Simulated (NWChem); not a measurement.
# HF/aug-cc-pVDZ run of C6H6 (SMILES C=C1C=CC=C1)

Aim: energy and gradient of C6H6. The job is set up through an ASE script.

Program for the calculation: NWChem 7.3.0.

**Measured values to compare with.**

NIST CCCBDB quotes, for the gas: dipole moment 0.42 D.

How close the calculation comes is told below.

### 1 The system as given

The species is C6H6 (12 atoms), meant as a singlet with charge 0. As SMILES, `C=C1C=CC=C1`. The shape is that of a PBE0-D4/def2-TZVP optimisation.

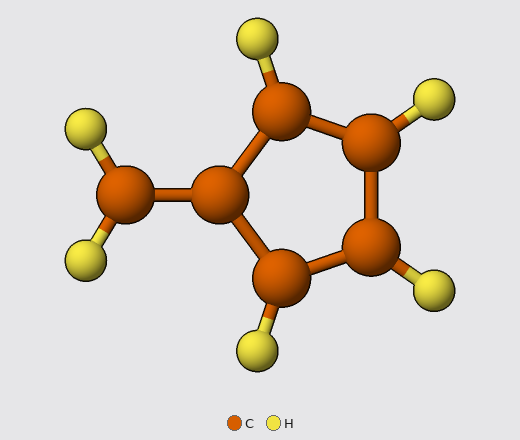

Viewed from a chosen angle; carbon orange, hydrogen yellow.

### 2 Energy and gradient at HF/aug-cc-pVDZ

Contents of run.py:

```python
from ase import Atoms
from ase.calculators.nwchem import NWChem

molecule = Atoms(['C', 'C', 'C', 'C', 'C', 'C', 'H', 'H', 'H', 'H', 'H', 'H'], positions=[
    [-0.818100, -1.597600, 0.906600],
    [-0.269900, -0.537800, 0.305500],
    [0.652900, 0.430400, 0.902600],
    [0.964800, 1.337500, -0.041700],
    [0.261500, 0.997400, -1.282700],
    [-0.471600, -0.113400, -1.081700],
    [-1.493400, -2.259800, 0.376500],
    [-0.605400, -1.830200, 1.944100],
    [1.002400, 0.394600, 1.924400],
    [1.624900, 2.186300, 0.076600],
    [0.333200, 1.561600, -2.202900],
    [-1.104400, -0.624200, -1.793300],
])

calc = NWChem(
    label='c6h6',
    theory='scf',
    memory='2200 mb',
    basis='aug-cc-pVDZ',
    basispar='spherical bse',
    scf={'nopen': '0', 'rhf': None, 'thresh': '1e-08', 'maxiter': '80'},
)
molecule.calc = calc

forces = molecule.get_forces()
print("Total energy (eV):", round(molecule.get_potential_energy(), 6))
print("forces (eV/A):")
for s, f in zip(molecule.symbols, forces):
    print(f"{s:2s} {f[0]:10.5f} {f[1]:10.5f} {f[2]:10.5f}")
print("dipole (e A):", molecule.get_dipole_moment().round(4))
```

On the command line:

```sh
$ export ASE_NWCHEM_COMMAND="nwchem PREFIX.nwi > PREFIX.nwo"
$ python run.py
```

Output:

```text
Total energy (eV): -6276.907717
forces (eV/A):
C     0.05235    0.09873   -0.05394
C    -0.34597   -0.67347    0.38536
C     0.37111    0.51617   -0.00792
C     0.20924   -0.03826    0.64607
C    -0.40042   -0.33208   -0.43400
C     0.08757    0.37826   -0.50784
H     0.07883    0.07456    0.06978
H    -0.03065    0.02242   -0.12712
H    -0.02129    0.02540   -0.10901
H    -0.06109   -0.08315   -0.00242
H    -0.01322   -0.06022    0.08387
H     0.07353    0.07173    0.05713
dipole (e A): [-0.0443 -0.0858  0.0486]
```

The calculator wrote c6h6.nwi:

```
title "c6h6"

permanent_dir c6h6

scratch_dir c6h6

start c6h6

geometry units angstrom nocenter noautosym noautoz
  C  -8.1810000000000005e-01 -1.5975999999999999e+00 9.0659999999999996e-01
  C  -2.6989999999999997e-01 -5.3779999999999994e-01 3.0549999999999999e-01
  C  6.5290000000000004e-01 4.3040000000000000e-01 9.0259999999999996e-01
  C  9.6479999999999999e-01 1.3374999999999999e+00 -4.1700000000000001e-02
  C  2.6150000000000001e-01 9.9739999999999995e-01 -1.2827000000000000e+00
  C  -4.7160000000000002e-01 -1.1340000000000000e-01 -1.0817000000000001e+00
  H  -1.4934000000000001e+00 -2.2597999999999998e+00 3.7650000000000000e-01
  H  -6.0540000000000005e-01 -1.8302000000000000e+00 1.9440999999999999e+00
  H  1.0024000000000000e+00 3.9460000000000001e-01 1.9244000000000001e+00
  H  1.6249000000000000e+00 2.1863000000000001e+00 7.6600000000000001e-02
  H  3.3320000000000000e-01 1.5616000000000001e+00 -2.2029000000000001e+00
  H  -1.1044000000000000e+00 -6.2419999999999998e-01 -1.7932999999999999e+00
end

memory 2200 mb

basis spherical bse noprint
   * library aug-cc-pVDZ
end

scf
  nopen 0
  rhf
  thresh 1e-08
  maxiter 80
end

task scf gradient
```

c6h6.nwo:

```text
Northwest Computational Chemistry Package (NWChem) 7.3.0
             --------------------------------------------------------

           Job information
           ---------------

    nwchem branch   = 7.3.0
    use scalapack   = T
    input           = c6h6.nwi
    prefix          = c6h6.
    data base       = c6h6/c6h6.db
    status          = startup
    nproc           =        1

           Memory information
           ------------------

    heap     =     72089594 doubles =      550.0 Mbytes
    stack    =     72089599 doubles =      550.0 Mbytes
    global   =    144179200 doubles =     1100.0 Mbytes (distinct from heap & stack)
    total    =    288358393 doubles =     2200.0 Mbytes
    verify   = yes
    hardfail = no

           Directory information
           ---------------------

  0 permanent = c6h6
  0 scratch   = c6h6

[... 136 lines left out ...]
 Convergence threshold     :          1.000E-08
[... 13 lines left out ...]
       Final RHF  results
[... 3 lines left out ...]
      One-electron energy =   -709.583293409999
[... 1 line left out ...]
 Nuclear repulsion energy =    201.663561481734
[... 39 lines left out ...]
                       ROHF Final Molecular Orbital Analysis
[... 500 lines left out ...]
                              NWChem Gradients Module
                              -----------------------

                                       c6h6

  wavefunction    =   RHF

                         RHF ENERGY GRADIENTS

    atom               coordinates                        gradient
                 x          y          z           x          y          z
   1 C      -1.545985  -3.019026   1.713226   -0.001018  -0.001920   0.001049
   2 C      -0.510037  -1.016295   0.577311    0.006728   0.013097  -0.007494
   3 C       1.233802   0.813338   1.705667   -0.007217  -0.010038   0.000154
[... 8 lines of this table left out ...]
  12 H      -2.087013  -1.179567  -3.388846   -0.001430  -0.001395  -0.001111

                 ----------------------------------------
                 |  Time  |  1-e(secs)   |  2-e(secs)   |
                 ----------------------------------------
                 |  CPU   |       0.04   |      37.66   |
                 ----------------------------------------
                 |  WALL  |       0.04   |      37.66   |
                 ----------------------------------------

 Task  times  cpu:      309.6s     wall:      309.6s
 Total times  cpu:      309.6s     wall:      309.6s
```

Wall time 5.2 min (1 thread of Intel Xeon at 2.60GHz (Ice Lake), shared host); peak memory 0.11 GiB.

### 3 Summary of results

At HF/aug-cc-pVDZ:

| quantity | value |
| --- | --- |
| total energy | -230.67211 Eh |
| dipole moment | 0.52 D |
| HOMO energy | -8.43 eV |
| LUMO energy | 0.99 eV |
| HOMO–LUMO gap | 9.42 eV |
| largest force on an atom | 0.850 eV/Å |

In words: The largest force is 0.85 eV/Å: the shape isn't a stationary point for this species at this level. Experiment gives 0.42 D for the dipole moment (NIST CCCBDB), so the computed value is 0.10 D (24 %) too high.
